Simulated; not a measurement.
# MgS: a normal mode against strain

Aim: map the energy of MgS (F-43m, No. 216; 4 atoms in the cell) over two coordinates, and find its wells, ridges and stiffness.

Computed with an electronic-structure code (DFT PBE, scalar-relativistic, plane waves, PAW, unless a step's input says otherwise).

1 further run of the same task is left out (set aside as unsound or not needed).

### 1 Starting point

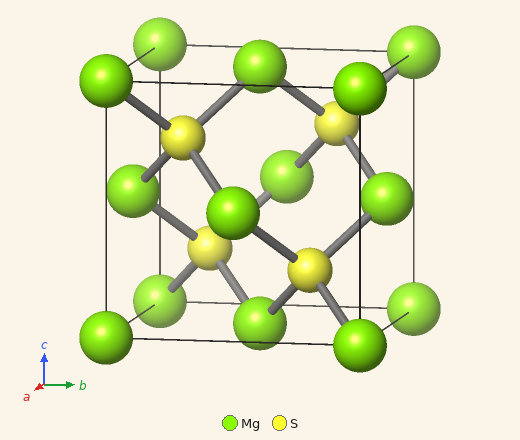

The starting structure, seen slightly off an axis (magnesium green, sulfur yellow). Atoms on the faces are drawn again on the opposite ones. The cell drawn here is the conventional one.

Coordinates:

```cif
data_structure
_symmetry_space_group_name_H-M 'P 1'
_symmetry_Int_Tables_number 1
_cell_length_a 4.0066
_cell_length_b 4.0066
_cell_length_c 4.0066
_cell_angle_alpha 60.000
_cell_angle_beta 60.000
_cell_angle_gamma 60.000
_cell_volume 45.48
loop_
_atom_site_label
_atom_site_type_symbol
_atom_site_fract_x
_atom_site_fract_y
_atom_site_fract_z
_atom_site_occupancy
Mg1 Mg 0.00000 0.00000 0.00000 1
S1 S 0.75000 0.75000 0.75000 1
```

Source of the structure: the Materials Project (structure only).

### 2 Quick check of gap, pressure and forces

Input file input.yaml:

```yaml
crystal:
  lattice:
    - [0.0, 2.8331200468, 2.8331200468]
    - [2.8331200468, 0.0, 2.8331200468]
    - [2.8331200468, 2.8331200468, 0.0]
  atoms:
    - { symbol: Mg, position: [0.0, 0.0, 0.0] }
    - { symbol: S, position: [0.75, 0.75, 0.75] }
basis:
  ecutwfc: 520.0
kpoints:
  mp_grid: { grid: [6, 6, 6] }
hamiltonian:
  xc: pbe
  pseudopotentials: { kind: paw }
scf:
  occupations: { method: gaussian, width: 0.1 }
output:
  forces: true
  stress: true
  eigenvalues: true
```

Command:

```bash
dft run input.yaml --threads 1 --pin off --max-ram 2048MiB --backend cpu --events-out ev --progress --plain --runs-dir out
```

Standard output (excerpt; [...] marks lines left out):

```text
[...]
SCF converged after 6 iterations
Free energy (F): -2828.718476 eV
[...]
E sigma→0 (E₀):  -2828.718476 eV
Fermi energy:    4.841104 eV
[...]
--- Forces (eV/Å), atoms counted from 1 ---
  atom   1  Mg    -0.00000000     0.00000000     0.00000000
  atom   2  S      0.00000000    -0.00000000    -0.00000000
[...]
--- Stress (GPa, compression-positive) ---
        0.944308      -0.000000       0.000000
       -0.000000       0.944308       0.000000
       -0.000000       0.000000       0.944308
  P = ⅓ Tr σ = 0.9443 GPa (9.443 kbar)
--- Band table (eV; the first three rows and the last of 16) ---
  k-point 0: bands = ["-70.6663", "-37.4208", "-37.4208", "-37.4208", "-8.1462", "3.1125", "3.1125", "3.1125", "6.5665", "11.0401", "11.0401", "11.0401"]
[...]
```

Wall time 2.4 s (1 thread of Arm Neoverse N1, shared host); peak memory 0.27 GiB.

Read-out: pressure 0.9 GPa, largest force 0.00 eV/Å, gap on this mesh 3.45 eV. By this gap the next run takes a mesh of 8×8×8 and a smearing of 0.02 eV.

### 3 The relaxation

input.yaml: that of step 2 with these lines changed.

```diff
@@ -11,3 +11,3 @@
 kpoints:
-  mp_grid: { grid: [6, 6, 6] }
+  mp_grid: { grid: [8, 8, 8] }
 hamiltonian:
@@ -16,3 +16,3 @@
 scf:
-  occupations: { method: gaussian, width: 0.1 }
+  occupations: { method: gaussian, width: 0.02 }
 output:
@@ -21 +21,10 @@
   eigenvalues: true
+  write_density: true
+  write_potential: true
+  elf: true
+  volumetric_format: npy
+relax:
+  adjacent_minimum: "off"
+  f_tol: 0.005
+  max_steps: 80
+  cell: { stress_tol: 0.05 }
```

Command:

```bash
dft run input.yaml --threads 1 --pin off --max-ram 2048MiB --backend cpu --events-out ev --progress --plain --runs-dir out
```

Standard output:

```text
Warning: RAYON_NUM_THREADS=1 ignored (pool sized by the plan → 1); use --threads N
Engine: dft, aarch64-unknown-linux-gnu
Pseudopotentials: kind: paw
Pseudopotential: Mg, paw, valence charge 10, recommended cutoff 420 eV (normal), Mg.paw
Pseudopotential: S, paw, valence charge 6, recommended cutoff 420 eV (normal), S.paw
Functional definition: PBE
  parameter kappa = 0.804
  parameter beta = 0.06672455060314922
  exchange = pbe_x(kappa = kappa, mu = beta*pi^2/3)
  correlation = pbe_c(beta = beta)
Crystal: 2 atoms, lattice volume = 45.480 Å³
Basis set: ecut = 520 eV, 1243 PW (Γ), exchange–correlation on 60×60×60 points (8 copies of the dense FFT grid, shifted against one another)
Bands: 12, of which v1, the nominal top of the filled ones, is band 8 counted from 1 (7 counted from 0)
Symmetry: 24 space group operations
Space group: F-43m (ITA 216), of the structure as read, at distance tolerance 3.6e-5 Å
k-points: 29 of 512 (time reversal used)
Non-local potential: Mg, projectors of the file, l = 0: 3, l = 1: 2, l = 2: 1
Non-local potential: S, projectors of the file, l = 0: 2, l = 1: 2, l = 2: 2
PAW form: soft (Blöchl's): semilocal exchange-correlation on the pseudo side does not see the compensation charge
PAW one-centre angular grid: Mg, 110 points (default); XC on 64 Gauss nodes
PAW one-centre angular grid: S, 110 points (default); XC on 64 Gauss nodes
Initial density: superposition of atomic densities (neutral atoms: chi_scale 0, normalization atom), corrected by the library's trained network
Initial wavefunctions: pseudopotential atomic-orbital guess
Functional: x = pbe(κ = 0.804, μ = 0.2195149727645171), c = pbe(β = 0.06672455060314922)
SCF iter   1: F=—  HF=-2828.719452 eV  |F-HF|=—  |Δ(HF+E_count)|=         —  Δρ=5.01e-4  dr2=8.89e-5  ethr=1.77e-3  ⟨swp⟩=7.0  Hψ=2304  notcnv=0
preconditioner: auto → none  [insulator: Δε(μ)=3.448 eV  Ē_g=11.127 eV  σ=0.020 eV  W_gap=1.00  n_scr=14 (ndim 8)  ℏωp=15.6 eV  f_vac=0.019  D(μ)=0.00/eV (n_scr^D=0)  ε∞_Penn≈3.0]
SCF iter   2: F=—  HF=-2828.718960 eV  |F-HF|=—  |Δ(HF+E_count)|=   4.92e-4  Δρ=3.24e-4  dr2=6.01e-5  ethr=5.55e-7  ⟨swp⟩=3.1  Hψ=938  notcnv=0
SCF iter   3: F=—  HF=-2828.718951 eV  |F-HF|=—  |Δ(HF+E_count)|=   8.09e-6  Δρ=1.57e-4  dr2=8.52e-6  ethr=3.75e-7  ⟨swp⟩=2.0  Hψ=431  notcnv=0
SCF iter   4: F=—  HF=-2828.718969 eV  |F-HF|=—  |Δ(HF+E_count)|=   1.73e-5  Δρ=3.32e-5  dr2=3.78e-7  ethr=5.32e-8  ⟨swp⟩=2.8  Hψ=535  notcnv=0
SCF iter   5: F=—  HF=-2828.718971 eV  |F-HF|=—  |Δ(HF+E_count)|=   2.14e-6  Δρ=1.97e-5  dr2=2.21e-7  ethr=2.37e-9  ⟨swp⟩=2.8  Hψ=580  notcnv=0
SCF iter   6: F=-2828.718971 eV  HF=-2828.718971 eV  |F-HF|=1.53e-8  |Δ(HF+E_count)|=   6.72e-8  Δρ=6.78e-6  dr2=2.36e-8  ethr=6.25e-10  ⟨swp⟩=6.7  Hψ=1934  notcnv=0
SCF 1 converged in 6 iterations: F = -2828.718971 eV  dr2 = 2.36e-8
relax step   1: F+E_penalty+E_count = -2828.71897083 eV  Δ(F+E_penalty+E_count) = +0.000e0 eV  max|allowed force component| = 1.295e-16 eV/Å  Δτ_max = 0.0000 Å  P = +0.941 GPa  Ω = 45.480 Å³  (6 SCF iters, dr2 threshold 1.00e-7 eV, accepted)
Crystal: 2 atoms, lattice volume = 45.996 Å³
Initial density: handed on by an earlier stage of this run
Initial wavefunctions: those handed on with the density
iter 1 solved again at ethr=8.20e-7 eV; its pass at ethr=3.10e-3 eV (dr2=1.31e-4 eV) is discarded
SCF iter   1: F=—  HF=-2828.721003 eV  |F-HF|=—  |Δ(HF+E_count)|=         —  Δρ=3.90e-4  dr2=1.29e-4  ethr=8.20e-7  ⟨swp⟩=2.0  Hψ=2529  notcnv=0
preconditioner: auto → none  [insulator: Δε(μ)=3.401 eV  Ē_g=11.075 eV  σ=0.020 eV  W_gap=1.00  n_scr=14 (ndim 8)  ℏωp=15.5 eV  f_vac=0.024  D(μ)=0.00/eV (n_scr^D=0)  ε∞_Penn≈3.0]
SCF iter   2: F=—  HF=-2828.720931 eV  |F-HF|=—  |Δ(HF+E_count)|=   7.17e-5  Δρ=1.59e-4  dr2=1.72e-5  ethr=8.09e-7  ⟨swp⟩=2.9  Hψ=545  notcnv=0
SCF iter   3: F=—  HF=-2828.720931 eV  |F-HF|=—  |Δ(HF+E_count)|=   5.81e-7  Δρ=4.56e-5  dr2=1.46e-6  ethr=1.07e-7  ⟨swp⟩=2.3  Hψ=446  notcnv=0
SCF iter   4: F=-2828.720931 eV  HF=-2828.720931 eV  |F-HF|=5.94e-8  |Δ(HF+E_count)|=   2.47e-7  Δρ=1.32e-5  dr2=5.96e-8  ethr=1.25e-9  ⟨swp⟩=10.1  Hψ=2640  notcnv=0
SCF 2 converged in 4 iterations: F = -2828.720931 eV  dr2 = 5.96e-8
relax step   2: F+E_penalty+E_count = -2828.72093097 eV  Δ(F+E_penalty+E_count) = -1.960e-3 eV  max|allowed force component| = 1.006e-16 eV/Å  Δτ_max = 0.0000 Å  P = +0.291 GPa  Ω = 45.996 Å³  energy of the carried Pulay correction = -1.044e-5 eV  (4 SCF iters, dr2 threshold 2.00e-7 eV, accepted)
Crystal: 2 atoms, lattice volume = 46.230 Å³
iter 1 solved again at ethr=1.64e-7 eV; its pass at ethr=3.10e-3 eV (dr2=2.62e-5 eV) is discarded
SCF iter   1: F=—  HF=-2828.721187 eV  |F-HF|=—  |Δ(HF+E_count)|=         —  Δρ=1.73e-4  dr2=2.60e-5  ethr=1.64e-7  ⟨swp⟩=2.0  Hψ=2503  notcnv=0
preconditioner: auto → none  [insulator: Δε(μ)=3.375 eV  Ē_g=11.051 eV  σ=0.020 eV  W_gap=1.00  n_scr=14 (ndim 8)  ℏωp=15.4 eV  f_vac=0.024  D(μ)=0.00/eV (n_scr^D=0)  ε∞_Penn≈3.0]
SCF iter   2: F=—  HF=-2828.721143 eV  |F-HF|=—  |Δ(HF+E_count)|=   4.37e-5  Δρ=7.35e-5  dr2=3.66e-6  ethr=1.63e-7  ⟨swp⟩=2.9  Hψ=548  notcnv=0
SCF iter   3: F=—  HF=-2828.721143 eV  |F-HF|=—  |Δ(HF+E_count)|=   2.86e-7  Δρ=2.08e-5  dr2=3.13e-7  ethr=2.29e-8  ⟨swp⟩=2.3  Hψ=448  notcnv=0
SCF iter   4: F=-2828.721143 eV  HF=-2828.721143 eV  |F-HF|=1.30e-8  |Δ(HF+E_count)|=   7.75e-8  Δρ=6.19e-6  dr2=1.36e-8  ethr=1.25e-9  ⟨swp⟩=9.9  Hψ=2453  notcnv=0
SCF 3 converged in 4 iterations: F = -2828.721143 eV  dr2 = 1.36e-8
relax step   3: F+E_penalty+E_count = -2828.72114341 eV  Δ(F+E_penalty+E_count) = -2.124e-4 eV  max|allowed force component| = 9.368e-17 eV/Å  Δτ_max = 0.0000 Å  P = +0.007 GPa  Ω = 46.230 Å³  energy of the carried Pulay correction = -1.515e-5 eV  (4 SCF iters, dr2 threshold 2.00e-7 eV, accepted)
Initial wavefunctions: pseudopotential atomic-orbital guess (no wavefunctions were taken with the density)
iter 1 solved again at ethr=6.38e-6 eV; its pass at ethr=3.10e-3 eV (dr2=1.02e-3 eV) is discarded
SCF iter   1: F=—  HF=-2828.721195 eV  |F-HF|=—  |Δ(HF+E_count)|=         —  Δρ=5.89e-6  dr2=8.60e-9  ethr=6.38e-6  ⟨swp⟩=2.3  Hψ=2959  notcnv=0
eigensolver tolerance schedule: the retry pair's looser diagonalisation over-reported the residual by 118591.78 of it (diagonalisation noise at an unbounded share of the residual, at the tolerance the schedule requests for it); recorded, not acted on — ethr = c·dr2/N_el stays at c = 1.0e-1
preconditioner: auto → none  [insulator: Δε(μ)=3.374 eV  Ē_g=11.051 eV  σ=0.020 eV  W_gap=1.00  n_scr=14 (ndim 8)  ℏωp=15.4 eV  f_vac=0.023  D(μ)=0.00/eV (n_scr^D=0)  ε∞_Penn≈3.0]
SCF iter   2: F=—  HF=-2828.721159 eV  |F-HF|=—  |Δ(HF+E_count)|=   3.59e-5  Δρ=6.34e-6  dr2=1.01e-8  ethr=5.38e-11  ⟨swp⟩=3.8  Hψ=863  notcnv=0
SCF iter   3: F=—  HF=-2828.721159 eV  |F-HF|=—  |Δ(HF+E_count)|=   5.32e-9  Δρ=3.72e-6  dr2=3.51e-9  ethr=5.38e-11  ⟨swp⟩=1.3  Hψ=360  notcnv=0
SCF iter   4: F=—  HF=-2828.721159 eV  |F-HF|=—  |Δ(HF+E_count)|=   4.23e-9  Δρ=8.13e-7  dr2=1.71e-10  ethr=2.20e-11  ⟨swp⟩=2.0  Hψ=463  notcnv=0
SCF iter   5: F=—  HF=-2828.721159 eV  |F-HF|=—  |Δ(HF+E_count)|=  1.82e-12  Δρ=3.89e-7  dr2=3.36e-11  ethr=1.07e-12  ⟨swp⟩=1.0  Hψ=348  notcnv=0
SCF iter   6: F=-2828.721159 eV  HF=-2828.721159 eV  |F-HF|=4.55e-13  |Δ(HF+E_count)|=  1.82e-12  Δρ=1.02e-7  dr2=2.70e-12  ethr=1.00e-12  ⟨swp⟩=5.0  Hψ=1276  notcnv=0
SCF 4 converged in 6 iterations: F = -2828.721159 eV  dr2 = 2.70e-12
relax step   4: F+E_penalty+E_count = -2828.72115923 eV  Δ(F+E_penalty+E_count) = -1.582e-5 eV  max|allowed force component| = 9.310e-17 eV/Å  Δτ_max = 0.0000 Å  P = +0.008 GPa  Ω = 46.230 Å³  stress off target by 7.81e-3 GPa  SCF on the basis re-selected at this cell (its energy is not comparable with the rows above)  (6 SCF iters)
basis re-selected at this cell: Δ(F+E_penalty+E_count) = -1.582e-5 eV, ΔP = +0.000 GPa vs the last step (what re-selecting the basis moved, of the pressure what is left beyond the Pulay correction that the steps carried, after the strain that the cell walked since its last selection, with what the two solves' SCF thresholds leave and, on support functions, any second-order correction that the steps lacked; it is no measure of the basis error at this ecutwfc). This SCF's stress stands 7.81e-3 GPa from its target on what of the cell is left free (relax.cell.stress_tol is 5.00e-2 GPa) and its largest allowed force component is 9.31e-17 eV/Å (relax.f_tol is 5.00e-3 eV/Å): within both
SCF converged after 6 iterations
Free energy (F): -2828.721159 eV
Harris-Foulkes:  -2828.721159 eV  (|F-HF|=4.55e-13)
Internal energy: -2828.721159 eV  (E = F + TS)
E sigma→0 (E₀):  -2828.721159 eV
Fermi energy:    4.665062 eV
--- Per-component energies (eV) ---
  E_band       = -372.567821
  E_kinetic    = 183.709217
  E_local      = -1892.374260  (includes V_loc(G=0)·N_el)
  E_nonlocal   = 123.562267
  E_hartree    = 685.721336
  E_xc         = -126.915620
  E_vxc        = -125.858530  (∫ρ·V_xc dr)
  E_paw        = -892.808975  (= ΣΔE_a)
  E_vpaw       = -33.049223  (= ΣTr[D̂ρ^β])
  E_aug_tail   = -0.000001  (compensation charges beyond the density's cutoff)
  E_ewald      = -909.615123
  E_smearing   = -0.000000  (= −TS)
  E_closure    = -0.000000  (closes the sum)
  Σ components = -2828.721159   (vs F -2828.721159, Δ=0.00e0)
--- Forces (eV/Å), atoms counted from 1 ---
  atom   1  Mg     0.00000000     0.00000000     0.00000000
  atom   2  S      0.00000000    -0.00000000    -0.00000000
  max |Σ_I F_I| component: 1.19e-16 eV/Å
--- Stress (GPa, compression-positive) ---
        0.007806      -0.000000      -0.000000
       -0.000000       0.007806       0.000000
       -0.000000       0.000000       0.007806
  P = ⅓ Tr σ = 0.0078 GPa (0.078 kbar)
--- Band table (eV; the first three rows and the last of 29) ---
  k-point 0: bands = ["-70.8508", "-37.6052", "-37.6052", "-37.6052", "-8.2278", "2.9781", "2.9781", "2.9781", "6.3519", "10.8647", "10.8647", "10.8647"]
  k-point 1: bands = ["-70.8507", "-37.6055", "-37.6052", "-37.6052", "-8.1431", "2.3101", "2.9263", "2.9263", "7.0064", "10.6715", "11.0381", "11.0381"]
  k-point 2: bands = ["-70.8507", "-37.6063", "-37.6054", "-37.6054", "-7.9242", "1.1644", "2.8091", "2.8091", "7.8657", "10.6852", "11.0811", "11.0811"]
  k-point 28: bands = ["-70.8507", "-37.6070", "-37.6065", "-37.6061", "-7.3503", "0.7229", "1.2006", "1.6940", "8.4976", "10.7714", "11.1297", "11.4386"]
--- Relaxed structure (3 steps of the walk, 3 accepted, 1 SCFs on fresh bases) ---
  F+E_penalty+E_count = -2828.72115923 eV   max|allowed force component| = 9.310e-17 eV/Å   (the final SCF, on the basis selected at the relaxed cell)
  cell:  # Å, volume = 46.2296 Å³
    - [3.362945541711089e-33, 2.848590520937188, 2.848590520937188]
    - [2.848590520937188, 4.0762976263164714e-33, 2.848590520937188]
    - [2.848590520937188, 2.848590520937188, 4.942510871908722e-33]
  atoms:
    - { symbol: Mg, position: [5.664926278487503e-36, -3.7955006065866035e-34, -3.0024109275983587e-34] }
    - { symbol: S, position: [0.7500000000000001, 0.7500000000000001, 0.7500000000000001] }
```

Run time: 18 s. Hardware: 1 thread of Arm Neoverse N1, shared host; peak memory 0.31 GiB.

The steps of the relaxation:

```
step  E - E(step 1) (eV/cell)  largest force component (eV/Å)  pressure (GPa)  volume (Å³)
   1                   0.0000                          0.0000            0.94        45.48
   2                  -0.0020                          0.0000            0.29        46.00
   3                  -0.0022                          0.0000            0.01        46.23
   4                  -0.0022                          0.0000            0.01        46.23
```

Step 1 is the start. Step 4 repeats the geometry before it on a plane-wave basis chosen anew for that cell, so its energy need not be comparable with the rows above.

Lengths and angles in the start's conventional setting:

|  | before | after | change |
| --- | --- | --- | --- |
| a (Å) | 5.666 | 5.697 | +0.5 % |
| b (Å) | 5.666 | 5.697 | +0.5 % |
| c (Å) | 5.666 | 5.697 | +0.5 % |
| volume (Å³/atom) | 22.74 | 23.11 | +1.6 % |
| shortest distance (Å) | 2.454 | 2.467 | +0.5 % |
| space group (0.01 Å) | F-43m | F-43m | same |

Forces and stress were held to the start's 24 operations: a distortion of lower symmetry was not tested.

The maps below are laid out on this run's own conventional cell (a, b, c = 5.697, 5.697, 5.697 Å).

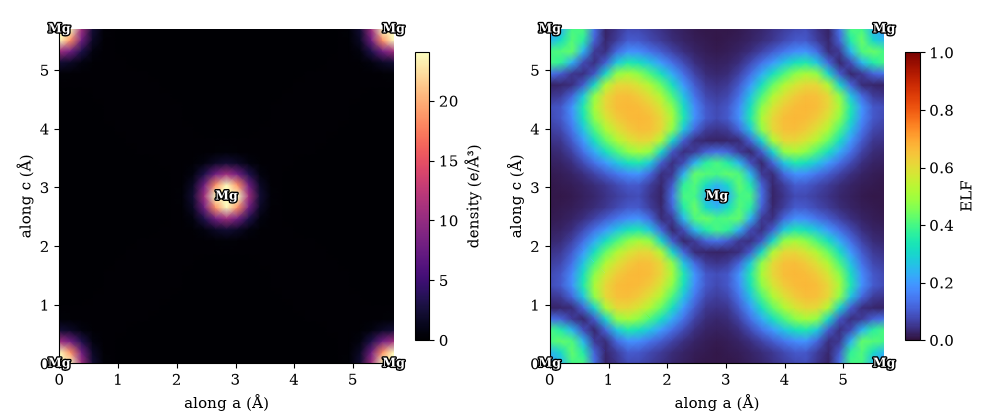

Density (left) and ELF (right) in a lattice plane of the grid's cell (edges 5.70 and 5.70 Å, at 0.000 of the third edge), which holds Mg. Only atoms in the plane are labelled; the density scale stops at 24.04 e/Å³. Both are smooth fields of the valence electrons: close to the nuclei they are not physical.

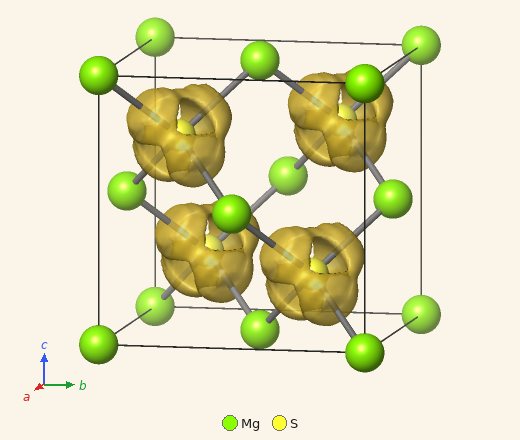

Surface of ELF = 0.85, drawn in one cell.

Outside the cores ELF peaks at 0.91 on the S–Mg line, 0.9 Å from S.

### 4 Reference run: the relaxed cell repeated 2 times

Input file input.yaml:

```yaml
crystal:
  lattice:
    - [0.0, -2.8485905209, -2.8485905209]
    - [-2.8485905209, 0.0, -2.8485905209]
    - [2.8485905209, 2.8485905209, -5.6971810419]
  atoms:
    - { symbol: Mg, position: [0.0, 0.0, 0.0] }
    - { symbol: Mg, position: [0.5, 0.5, 0.5] }
    - { symbol: S, position: [0.375, 0.375, 0.875] }
    - { symbol: S, position: [0.875, 0.875, 0.375] }
basis:
  ecutwfc: 520.0
kpoints:
  mp_grid: { grid: [9, 9, 8] }
hamiltonian:
  xc: pbe
  pseudopotentials: { kind: paw }
scf:
  occupations: { method: gaussian, width: 0.05 }
output:
  forces: true
  stress: true
  eigenvalues: true
```

Command:

```bash
dft run input.yaml --threads 1 --pin off --max-ram 2048MiB --backend cpu --events-out ev --progress --plain --runs-dir out
```

Standard output (excerpt; [...] marks lines left out):

```text
Warning: crystal.symmetry: narrowed to the stabiliser of the k-point mesh — unitary ops 12 → 4; excluded 8 operations that carry a point of the 9×9×8 mesh (shift [0, 0, 0]) off the mesh (the run samples exactly the mesh kpoints.mp_grid names, as under crystal.symmetry.detect: false, and [...]
Warning: RAYON_NUM_THREADS=1 ignored (pool sized by the plan → 1); use --threads N
[...]
Pseudopotentials: kind: paw
Pseudopotential: Mg, paw, valence charge 10, recommended cutoff 420 eV (normal), Mg.paw
Pseudopotential: S, paw, valence charge 6, recommended cutoff 420 eV (normal), S.paw
[...]
  atom   2  Mg    -0.00000092    -0.00000092     0.00000125
  atom   3  S      0.00000189     0.00000189    -0.00000046
  atom   4  S      0.00000189     0.00000189    -0.00000046
[...]
--- Stress (GPa, compression-positive) ---
        0.007695      -0.000038       0.000029
       -0.000038       0.007695       0.000029
        0.000029       0.000029       0.007694
  P = ⅓ Tr σ = 0.0077 GPa (0.077 kbar)
--- Band table (eV; the first three rows and the last of 185) ---
  k-point 0: bands = ["-70.8510", "-70.8509", "-37.6077", "-37.6058", "-37.6058", "-37.6054", "-37.6054", "-37.6054", "-8.2279", "-7.5707", "-0.0797", "2.6593", "2.6593", "2.9780", "2.9780", "2.9780", "6.3518", "8.0296", "10.5748", "10.5748"]
[...]
```

Wall time 70 s (1 thread of Arm Neoverse N1, shared host); peak memory 0.59 GiB.

### 5 A run with other settings

input.yaml: that of step 4 with these lines changed.

```diff
@@ -19,5 +19,7 @@
   occupations: { method: gaussian, width: 0.05 }
+  mixing: { algorithm: anderson, beta: 0.001, ndim: 1 }
+  max_iter: 50
 output:
   forces: true
+  eigenvalues: true
   stress: true
-  eigenvalues: true
```

Command:

```bash
dft run input.yaml --threads 1 --pin off --max-ram 2048MiB --backend cpu --events-out ev --progress --plain --runs-dir out
```

Standard output (excerpt; [...] marks lines left out):

```text
Warning: crystal.symmetry: narrowed to the stabiliser of the k-point mesh — unitary ops 12 → 4; excluded 8 operations that carry a point of the 9×9×8 mesh (shift [0, 0, 0]) off the mesh (the run samples exactly the mesh kpoints.mp_grid names, as under crystal.symmetry.detect: false, and [...]
Warning: RAYON_NUM_THREADS=1 ignored (pool sized by the plan → 1); use --threads N
[...]
Pseudopotentials: kind: paw
Pseudopotential: Mg, paw, valence charge 10, recommended cutoff 420 eV (normal), Mg.paw
Pseudopotential: S, paw, valence charge 6, recommended cutoff 420 eV (normal), S.paw
[...]
  atom   2  Mg    -0.00000151    -0.00000151     0.00000157
  atom   3  S      0.00000177     0.00000177    -0.00000164
  atom   4  S      0.00000177     0.00000177    -0.00000164
[...]
--- Stress (GPa, compression-positive) ---
        0.007703      -0.000033       0.000033
       -0.000033       0.007703       0.000033
        0.000033       0.000033       0.007702
  P = ⅓ Tr σ = 0.0077 GPa (0.077 kbar)
--- Band table (eV; the first three rows and the last of 185) ---
  k-point 0: bands = ["-70.8507", "-70.8506", "-37.6074", "-37.6055", "-37.6055", "-37.6051", "-37.6051", "-37.6051", "-8.2278", "-7.5706", "-0.0796", "2.6594", "2.6594", "2.9781", "2.9781", "2.9781", "6.3518", "8.0296", "10.5748", "10.5748"]
[...]
```

Run time: 5.4 min. Hardware: 1 thread of Arm Neoverse N1, shared host; peak memory 1.1 GiB.

### 6 A look at that input

This run ends as converged, with warnings (symmetry narrowed by mesh). Its log warns: «crystal.symmetry: narrowed to the stabiliser of the k-point mesh — unitary ops 12 → 4; excluded 8 operations that carry a point of the 9×9×8 mesh (shift [0, 0 ...»

The suspect setting: scf.mixing.algorithm is anderson; scf.mixing.beta is 0.001; scf.mixing.ndim is 1. The risk: mixing too weak. The residual crept for many cycles and then fell at once, which so weak a step can't do by itself: the program changed its mixing. Several mixing settings were changed at once, so this run can't tell how much each is to blame.

To undo it: delete scf.mixing.algorithm, scf.mixing.beta and scf.mixing.ndim (the default then holds).

```csv
run,ending,energy change,pressure (GPa),gap (eV),force (eV/Å),cycles,time
step 4,converged,0,0.0,3.37,0.00,6,70 s
altered,converged,0.0 meV/atom,0.0,3.37,0.00,35,5.4 min
```

With the changed mixing the energy agrees within 0.5 meV/atom. Cost: 35 SCF cycles against 6, 5.4 min against 70 s.

(Continued in part 2 of 3.)
